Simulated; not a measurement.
# CdBr₂: absorption of a single sheet

A sheet of CdBr₂, a = 4.207 Å in the plane. Its cell was built from a single layer of CdCl₂, with all Cl replaced by Br. The run used PBE and spin–orbit coupling, from independent transitions between the bands, on a mesh of 12 × 12 × 1 k-points, with Gaussian lines of 0.25 eV full width. The curve is for a free sheet in a vacuum, with light falling on it at a right angle.

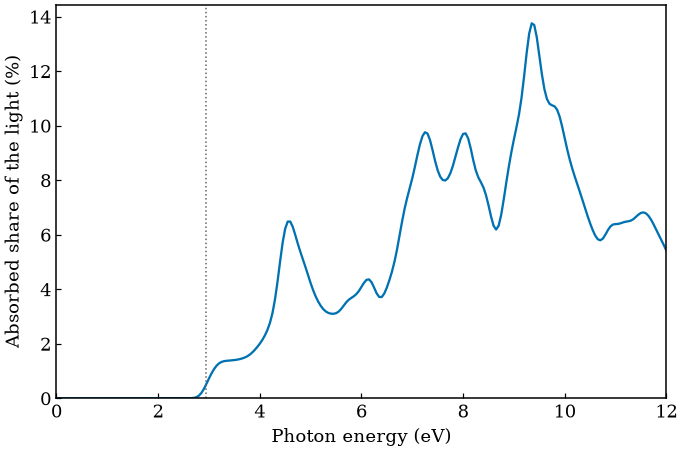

The dotted line marks the smallest vertical gap on the mesh, 2.94 eV. In the range drawn absorption is strongest at 9.3 eV, where the sheet takes up 13.8 % of the light. The first maximum lies at 4.6 eV with 6.5 %. At 4 eV it absorbs 2.0 %.

The attraction between electron and hole, which binds excitons especially strongly in sheets, is left out. Local fields are left out too. PBE as a rule gives too small a gap, which the missing attraction, strong in sheets, offsets in part. Whether the sheet is stable in this form isn't tested.

Values given without a source come from calculations.

Run time: 2.3 min on 4 threads of Intel Xeon Platinum 8259CL at 2.50GHz (Skylake/Cascade Lake), shared host (SCF and optical response, PBE, spin-orbit, CdBr2, 3 atoms, k-mesh 6×6×1, cutoff 420 eV, dense mesh 12×12×1).
